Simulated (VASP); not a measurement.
# BaF2 (Frankdicksonite) with SCAN: from relaxation to properties, part 3 of 5

What structure does BaF2 (Frankdicksonite) take at this level, and what are its properties? The start is a cell from a database of measured crystal structures.

VASP 6.6.1; SCAN; plane waves and PAW (Ba_sv, F).

So far, gap on the k-mesh (eV): step 2 (full relaxation (SCAN)) 7.20. The relaxed cell has a = 6.212 Å (conventional setting).

**5. Density of states (SCAN)**

A density of states needs more k-points than a total energy; ISMEAR = -5 takes tetrahedra, and LORBIT projects the states on the PAW spheres. The mesh is finer than in the run before.

INCAR reads:

```
SYSTEM = BaF2
PREC = Accurate
ENCUT = 520
EDIFF = 1E-06
NELM = 100
ISMEAR = -5
SIGMA = 0.05
LREAL = .FALSE.
ALGO = Normal
METAGGA = SCAN
LASPH = .TRUE.
NBANDS = 25
LORBIT = 11
LWAVE = .FALSE.
LCHARG = .FALSE.
KPAR = 2
NEDOS = 2001
```

POSCAR reads:

```
BaF2
1.0
    0.0000000000      3.1057688478      3.1057688478
    3.1057688478      0.0000000000      3.1057688478
    3.1057688478      3.1057688478      0.0000000000
Ba F
1 2
Direct
    0.0000000000      0.0000000000      0.0000000000
    0.2500000000      0.2500000000      0.2500000000
    0.7500000000      0.7500000000      0.7500000000
```

KPOINTS reads:

```
Automatic mesh
0
Gamma
11 11 11
0 0 0
```

PAW data sets: Ba_sv and F (PBE family, release 64).

Run with:

```bash
$ mpirun -np 2 vasp_std
```

Output:

```text
[... set-up lines as in an earlier step ...]
 entering main loop
       N       E                     dE             d eps       ncg     rms          rms(c)
DAV:   1     0.862286084342E+02    0.86229E+02   -0.12776E+04  2800   0.915E+02
DAV:   2    -0.618933244639E+02   -0.14812E+03   -0.14302E+03  3525   0.228E+02
DAV:   3    -0.680669825933E+02   -0.61737E+01   -0.61474E+01  3487   0.426E+01
DAV:   4    -0.681413345356E+02   -0.74352E-01   -0.74336E-01  3285   0.466E+00
DAV:   5    -0.681425676770E+02   -0.12331E-02   -0.12331E-02  3530   0.497E-01    0.814E+00
DAV:   6    -0.589293563688E+02    0.92132E+01   -0.24121E+00  3188   0.122E+01    0.324E+00
DAV:   7    -0.589361003738E+02   -0.67440E-02   -0.10207E+00  3630   0.621E+00    0.244E+00
DAV:   8    -0.592027004105E+02   -0.26660E+00   -0.14975E+00  3260   0.790E+00    0.378E+00
DAV:   9    -0.589440877682E+02    0.25861E+00   -0.86485E-01  3162   0.571E+00    0.197E-01
DAV:  10    -0.589512216618E+02   -0.71339E-02   -0.56157E-02  3205   0.152E+00    0.747E-01
DAV:  11    -0.589423461723E+02    0.88755E-02   -0.43954E-02  2988   0.131E+00    0.143E-01
DAV:  12    -0.589420646629E+02    0.28151E-03   -0.24131E-03  3275   0.305E-01    0.359E-02
DAV:  13    -0.589420315193E+02    0.33144E-04   -0.18955E-04  3349   0.901E-02    0.284E-02
DAV:  14    -0.589420279891E+02    0.35303E-05   -0.14886E-05  3511   0.254E-02    0.111E-02
DAV:  15    -0.589420268141E+02    0.11750E-05   -0.52462E-06  3075   0.155E-02    0.210E-03
DAV:  16    -0.589420272674E+02   -0.45331E-06   -0.19649E-07  1843   0.312E-03
   1 F= -.58942027E+02 E0= -.58942027E+02  d E =0.000000E+00
```

It took 8.9 min on 2 MPI ranks of AMD EPYC 7R43, shared host; peak memory 0.44 GiB; 18 min of CPU time.

Parts of OUTCAR (step 5):

```text
   k-points           NKPTS =     56   k-points in BZ     NKDIM =     56   number of bands    NBANDS=     25

   NELECT =      24.0000    total number of electrons

 E-fermi :  -2.6365

 k-point     2 :       0.0909    0.0000    0.0000
  band No.  band energies     occupation
    ...
      8      -4.0650      2.00000
      9      -4.0135      2.00000
     10      -2.7788      2.00000
     11      -2.7319      2.00000
     12      -2.7318      2.00000
     13       4.7501      0.00000
     14       7.2168      0.00000
     15       7.2168      0.00000
     16       9.5021      0.00000
     17       9.6159      0.00000
    ...

  Total       -0.0115527     -0.0115527     -0.0115527      0.0000000      0.0000000      0.0000000
  in kB       -0.3089273     -0.3089273     -0.3089273      0.0000000      0.0000000      0.0000000
  external PRESSURE =      -0.3089273 kB  Pullay stress =       0.0000000 kB

 POSITION                                       TOTAL-FORCE (eV/Angst)
 -----------------------------------------------------------------------------------
      0.00000      0.00000      0.00000        -0.000000     -0.000000     -0.000000
      1.55288      1.55288      1.55288         0.000000      0.000000      0.000000
      4.65865      4.65865      4.65865        -0.000000     -0.000000     -0.000000
 -----------------------------------------------------------------------------------
    total drift:                                0.000000      0.000000      0.000000

  FREE ENERGIE OF THE ION-ELECTRON SYSTEM (eV)
  ---------------------------------------------------
  free  energy   TOTEN  =       -58.9420272674 eV

  energy  without entropy=      -58.9420272674  energy(sigma->0) =      -58.94202727

[... 8 parts as in an earlier step ...]

[... 8 further parts left out ...]
```

This step gave:

| Quantity | Value |
| --- | --- |
| irreducible k-points | 56 |
| free energy (TOTEN) | -58.9420 eV |
| Fermi energy | -2.636 eV |
| pressure | -0.03089 GPa |
| valence top at k | -0.1818, 0.2727, 0.09091 |
| gap on the k-mesh | 7.209 eV |

The density of states has structure finer than the step of the table below, so its rows give means over 2 eV, whole bins alone (the curve runs from -12.0 to 15.1 eV). Peaks (eV: height): total -8.1: 19.4, -1.0: 10.2, -0.8: 10.8, -0.1: 16.9; F p -1.0: 7.00, -0.8: 7.63, -0.1: 12.8; Ba d 8.3: 0.520, 10.3: 3.03, 11.0: 2.18, 12.4: 4.17; Ba p -8.1: 17.2; Ba s 10.3: 0.0754, 14.8: 0.611.

States under -12.0 eV and over 15.1 eV are left out. The density of states by energy, zero at the valence-band top; means over each step; values in states/eV/cell:

```csv
energy (eV),total,F p,Ba d,Ba p,Ba s
-10,0,0,0,0,0
-8,3.00,0.0628,5.1e-4,2.66,2.7e-5
-6,0,0,0,0,0
-4,0,0,0,0,0
-2,1.12,0.763,0.0353,0.0115,0.00889
0,4.89,3.57,0.0611,0.157,0.00938
2,0,0,0,0,0
4,0,0,0,0,0
6,0,0,0,0,0
8,0.962,0.0870,0.223,0.0112,0.0177
10,2.34,0.0821,1.17,0.0194,0.0269
12,2.22,0.196,1.35,0.0158,0.00655
14,1.04,0.0645,0.294,0.0200,0.111
```

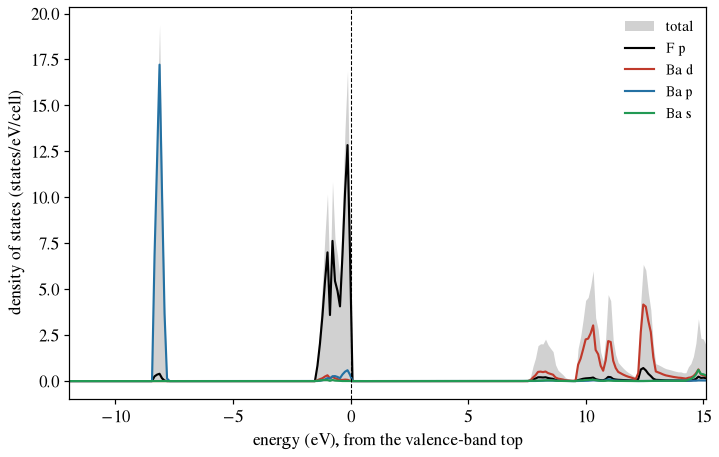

Density of states, plotted against energy.

The gap on this mesh is 7.21 eV. In the top eV of the valence band the largest shares in the PAW spheres are F p 73 %. The rest lies in smaller channels or between the spheres.

**6. Zone-centre phonons (SCAN)**

Zone-centre modes test whether the atoms sit at a minimum within this cell. IBRION = 6 takes the force constants from differences of forces between displaced cells, so the forces must be tight.

INCAR reads:

```
SYSTEM = BaF2
PREC = Accurate
ENCUT = 520
EDIFF = 1E-08
NELM = 100
ISMEAR = 0
SIGMA = 0.05
LREAL = .FALSE.
ALGO = Normal
METAGGA = SCAN
LASPH = .TRUE.
NBANDS = 18
LORBIT = 11
LWAVE = .FALSE.
LCHARG = .FALSE.
KPAR = 2
IBRION = 6
NFREE = 2
POTIM = 0.015
ISIF = 2
NSW = 1
```

POSCAR is that of step 5.

KPOINTS reads:

```
Automatic mesh
0
Gamma
8 8 8
0 0 0
```

Run with:

```bash
$ mpirun -np 2 vasp_std
```

Output:

```text
[... set-up lines as in an earlier step ...]
 entering main loop
       N       E                     dE             d eps       ncg     rms          rms(c)
[... 1 cycle as in an earlier step ...]
DAV:   2    -0.610076433296E+02   -0.16776E+03   -0.16404E+03  1302   0.282E+02
DAV:   3    -0.680485934079E+02   -0.70410E+01   -0.70222E+01  1306   0.604E+01
[... 1 cycle as in an earlier step ...]
DAV:   5    -0.681425647918E+02   -0.25176E-02   -0.25173E-02  1314   0.803E-01    0.814E+00
[... 2 cycles as in an earlier step ...]
DAV:   8    -0.592082673859E+02   -0.27334E+00   -0.20852E+00  1086   0.113E+01    0.379E+00
[... 2 cycles as in an earlier step ...]
DAV:  11    -0.589425341804E+02    0.79857E-02   -0.62736E-02  1088   0.185E+00    0.178E-01
[... 1 cycle as in an earlier step ...]
DAV:  13    -0.589421240213E+02   -0.43076E-04   -0.41609E-04  1186   0.155E-01    0.630E-02
[... 1 cycle as in an earlier step ...]
DAV:  15    -0.589420671464E+02    0.49854E-05   -0.30150E-05  1094   0.429E-02    0.240E-03
DAV:  16    -0.589420674652E+02   -0.31875E-06   -0.66767E-07  1406   0.547E-03    0.230E-03
DAV:  17    -0.589420676374E+02   -0.17221E-06   -0.17451E-07  1172   0.336E-03    0.621E-04
DAV:  18    -0.589420676615E+02   -0.24117E-07   -0.14816E-08   966   0.958E-04    0.262E-04
DAV:  19    -0.589420676165E+02    0.44990E-07   -0.88237E-09   544   0.703E-04    0.618E-05
DAV:  20    -0.589420676186E+02   -0.21246E-08   -0.10756E-09   540   0.216E-04
   1 F= -.58942068E+02 E0= -.58942068E+02  d E =-.227236E-17
 Found     2 degrees of freedom:
 Finite differences POTIM= 0.01500 DOF=   2
 bond charge predicted
       N       E                     dE             d eps       ncg     rms          rms(c)
DAV:   1    -0.589351036407E+02    0.69640E-02   -0.18643E-01  2134   0.274E+00    0.156E-01
DAV:   2    -0.589415411204E+02   -0.64375E-02   -0.13852E-02  2546   0.799E-01    0.579E-02
DAV:   3    -0.589416589321E+02   -0.11781E-03   -0.27501E-04  2472   0.121E-01    0.295E-02
DAV:   4    -0.589416690876E+02   -0.10156E-04   -0.82094E-06  2462   0.250E-02    0.112E-02
DAV:   5    -0.589416718625E+02   -0.27749E-05   -0.35378E-06  2440   0.159E-02    0.156E-03
DAV:   6    -0.589416719484E+02   -0.85905E-07   -0.12560E-07  2796   0.364E-03    0.254E-04
DAV:   7    -0.589416719597E+02   -0.11287E-07   -0.23253E-08  2148   0.103E-03    0.244E-04
DAV:   8    -0.589416719514E+02    0.83724E-08   -0.18849E-09  1158   0.340E-04
   2 F= -.58941672E+02 E0= -.58941672E+02  d E =-.189983E-12
[...]
3 F= -.58941672E+02 E0= -.58941672E+02  d E =-.128812E-11
[...]
4 F= -.58941724E+02 E0= -.58941724E+02  d E =-.261589E-11
 Finite differences progress:
  Degree of freedom:   2/  2
  Displacement:        1/  2
  Total:               3/  4
 bond charge predicted
       N       E                     dE             d eps       ncg     rms          rms(c)
DAV:   1    -0.589247707590E+02    0.16953E-01   -0.47298E+00  3420   0.167E+01    0.210E-01
DAV:   2    -0.589418518157E+02   -0.17081E-01   -0.76632E-02  3420   0.248E+00    0.108E-01
DAV:   3    -0.589417469140E+02    0.10490E-03   -0.80329E-04  4806   0.240E-01    0.557E-02
DAV:   4    -0.589417109553E+02    0.35959E-04   -0.41228E-04  4134   0.199E-01    0.131E-02
DAV:   5    -0.589417226427E+02   -0.11687E-04   -0.70145E-05  3774   0.653E-02    0.991E-03
DAV:   6    -0.589417227289E+02   -0.86193E-07   -0.16228E-06  4638   0.172E-02    0.514E-03
DAV:   7    -0.589417226279E+02    0.10104E-06   -0.84611E-07  3620   0.112E-02    0.970E-04
DAV:   8    -0.589417226843E+02   -0.56496E-07   -0.33024E-07  3670   0.588E-03    0.618E-04
DAV:   9    -0.589417226872E+02   -0.28977E-08   -0.23970E-08  3604   0.207E-03
   5 F= -.58941723E+02 E0= -.58941723E+02  d E =-.269620E-11
 Finite differences progress:
  Degree of freedom:   2/  2
  Displacement:        2/  2
  Total:               4/  4
```

Run time: 20 min. Hardware: 2 MPI ranks; peak memory 0.57 GiB; 40 min of CPU time.

OUTCAR, selected parts (step 6):

```text
   NELECT =      24.0000    total number of electrons

 E-fermi :  -2.4199

 k-point     1 :       0.0000    0.0000    0.0000
  band No.  band energies     occupation
    ...
      8      -4.1007      2.00000
      9      -4.0944      2.00000
     10      -2.7289      2.00000
     11      -2.7205      2.00000
     12      -2.7122      2.00000
     13       4.5617      0.00000
     14       7.2278      0.00000
     15       7.2278      0.00000
     16       9.5850      0.00000
     17       9.6083      0.00000
    ...

  Total       -0.0051443     -0.0048226     -0.0048226      0.0000000      0.0474542      0.0000000
  in kB       -0.1375632     -0.1289586     -0.1289586      0.0000000      1.2689600      0.0000000
  external PRESSURE =      -0.1318268 kB  Pullay stress =       0.0000000 kB

 POSITION                                       TOTAL-FORCE (eV/Angst)
 -----------------------------------------------------------------------------------
      0.00000      0.00000      0.00000        -0.029774      0.000000      0.000000
      1.53788      1.55288      1.55288         0.047159     -0.000000     -0.000000
      4.65865      4.65865      4.65865        -0.017385     -0.000000     -0.000000
 -----------------------------------------------------------------------------------
    total drift:                               -0.002506     -0.000000     -0.000000

  FREE ENERGIE OF THE ION-ELECTRON SYSTEM (eV)
  ---------------------------------------------------
  free  energy   TOTEN  =       -58.9417226872 eV

  energy  without entropy=      -58.9417226872  energy(sigma->0) =      -58.94172269

 Eigenvectors and eigenvalues of the dynamical matrix
 ----------------------------------------------------

   1 f  =    7.425061 THz    46.653031 2PiTHz  247.673360 cm-1    30.707569 meV
             X         Y         Z           dx          dy          dz
      0.000000  0.000000  0.000000    -0.000000    0.000000    0.000000
      1.552884  1.552884  1.552884    -0.146058   -0.160611    0.672957
      4.658653  4.658653  4.658653     0.146058    0.160611   -0.672957

   2 f  =    7.425061 THz    46.653031 2PiTHz  247.673360 cm-1    30.707569 meV
             X         Y         Z           dx          dy          dz
      0.000000  0.000000  0.000000    -0.000000   -0.000000   -0.000000
      1.552884  1.552884  1.552884    -0.685422   -0.060004   -0.163084
      4.658653  4.658653  4.658653     0.685422    0.060004    0.163084

   3 f  =    7.425061 THz    46.653031 2PiTHz  247.673360 cm-1    30.707569 meV
             X         Y         Z           dx          dy          dz
      0.000000  0.000000  0.000000    -0.000000    0.000000   -0.000000
      1.552884  1.552884  1.552884    -0.094148    0.686006    0.143291
      4.658653  4.658653  4.658653     0.094148   -0.686006   -0.143291

   4 f  =    5.670355 THz    35.627889 2PiTHz  189.142673 cm-1    23.450692 meV
             X         Y         Z           dx          dy          dz
      0.000000  0.000000  0.000000    -0.091704   -0.443187    0.029508
      1.552884  1.552884  1.552884     0.127425    0.615820   -0.041002
      4.658653  4.658653  4.658653     0.127425    0.615820   -0.041002

   5 f  =    5.670355 THz    35.627889 2PiTHz  189.142673 cm-1    23.450692 meV
             X         Y         Z           dx          dy          dz
      0.000000  0.000000  0.000000     0.236646   -0.074248   -0.379712
      1.552884  1.552884  1.552884    -0.328825    0.103170    0.527619
      4.658653  4.658653  4.658653    -0.328825    0.103170    0.527619

   6 f  =    5.670355 THz    35.627889 2PiTHz  189.142673 cm-1    23.450692 meV
             X         Y         Z           dx          dy          dz
      0.000000  0.000000  0.000000     0.375878   -0.061380    0.246259
      1.552884  1.552884  1.552884    -0.522292    0.085289   -0.342183
      4.658653  4.658653  4.658653    -0.522292    0.085289   -0.342183

   7 f/i=    0.076590 THz     0.481228 2PiTHz    2.554764 cm-1     0.316750 meV
             X         Y         Z           dx          dy          dz
      0.000000  0.000000  0.000000     0.057720   -0.343235   -0.820465
      1.552884  1.552884  1.552884     0.020770   -0.123508   -0.295232
      4.658653  4.658653  4.658653     0.020770   -0.123508   -0.295232

   8 f/i=    0.076590 THz     0.481228 2PiTHz    2.554764 cm-1     0.316750 meV
             X         Y         Z           dx          dy          dz
      0.000000  0.000000  0.000000    -0.100093    0.814460   -0.347765
      1.552884  1.552884  1.552884    -0.036017    0.293071   -0.125138
      4.658653  4.658653  4.658653    -0.036017    0.293071   -0.125138

   9 f/i=    0.076590 THz     0.481228 2PiTHz    2.554764 cm-1     0.316750 meV
             X         Y         Z           dx          dy          dz
      0.000000  0.000000  0.000000     0.883716    0.114667    0.014199
      1.552884  1.552884  1.552884     0.317992    0.041261    0.005109
      4.658653  4.658653  4.658653     0.317992    0.041261    0.005109

 ELASTIC MODULI CONTR FROM IONIC RELAXATION (kBar)
 Direction    XX          YY          ZZ          XY          YZ          ZX
 --------------------------------------------------------------------------------
 XX          -0.0000     -0.0000     -0.0000     -0.0000     -0.0000     -0.0000
 YY          -0.0000     -0.0000     -0.0000     -0.0000     -0.0000     -0.0000
 ZZ          -0.0000     -0.0000     -0.0000     -0.0000     -0.0000     -0.0000
 XY          -0.0000     -0.0000     -0.0000   -124.3665      0.0000     -0.0000
 YZ          -0.0000     -0.0000     -0.0000      0.0000   -124.3665      0.0000
 ZX          -0.0000     -0.0000     -0.0000     -0.0000      0.0000   -124.3665
 --------------------------------------------------------------------------------

[... 8 parts as in an earlier step ...]

[... 9 further parts left out ...]
```

CONTCAR:

```
BaF2
   1.00000000000000
     0.0000000000000000    3.1057688477999998    3.1057688477999998
     3.1057688477999998    0.0000000000000000    3.1057688477999998
     3.1057688477999998    3.1057688477999998    0.0000000000000000
  Ba              F
     1     2
Direct
     0.0000000000000000    0.0000000000000000    0.0000000000000000
     0.2524148609788885    0.2475851390211114    0.2475851390211114
     0.7500000000000000    0.7500000000000000    0.7500000000000000
```

The last energy, forces, stress and levels in OUTCAR belong to the last displaced cell, not to the cell of POSCAR.

This step gave:

```
bands                     : 18
irreducible k-points      : 29
pressure of the cell      : -0.01501 GPa
largest force of the cell : 0 eV/Å
```

Transverse limit, no LO-TO splitting. The modes at Γ (shares of kinetic energy by element, %):

```
mode  frequency (cm⁻¹)  symmetry  Ba %  F %
   1              -2.6  acoustic    79   21
   2              -2.6  acoustic    79   21
   3              -2.6  acoustic    79   21
   4             189.1       T1u    21   79
   5             189.1       T1u    21   79
   6             189.1       T1u    21   79
   7             247.7       T2g     0  100
   8             247.7       T2g     0  100
   9             247.7       T2g     0  100
```

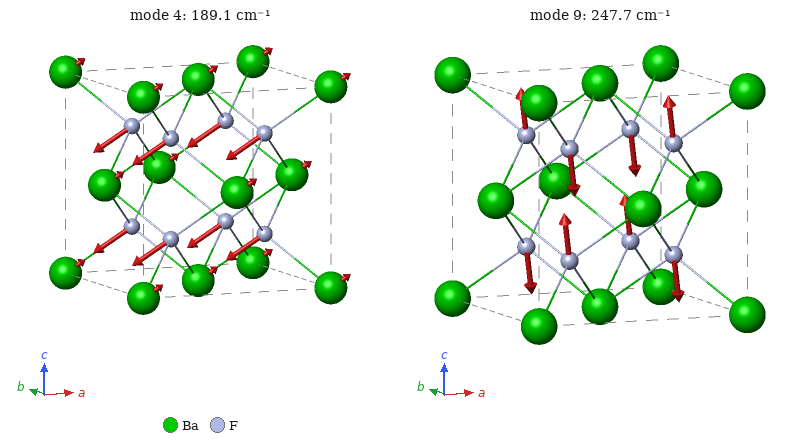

Displacement patterns of modes 4 and 9 at Γ; arrows are exaggerated. Some periodic images of atoms are drawn too.

The three acoustic modes lie within 2.6 cm⁻¹ of zero, and all others are real. By the characters of their eigenvectors the optical modes sort into (cm⁻¹) Raman active: T2g 248; infrared active: T1u 189. With a centre of inversion no mode is active in both.

[end of part 3 of 5]

[Lines on the potential files, build, host, timing and source positions are cut from VASP's logs without a mark.]

[Logs are printed without paths, hosts, clocks, repeated set-up lines and the standing remarks that a program may print on its own settings, such as how far it seeks lower states.]

[Hosts, paths, dates, database ids (printed as entryN), source tags and the programs' standing remarks are cut or masked in the printed files.]

[A measured line is paired with the nearest computed mode of its activity, which favours agreement.]

[In band tables of VASP the shares of atoms and orbitals are scaled to a sum of 1 inside the atoms' spheres.]
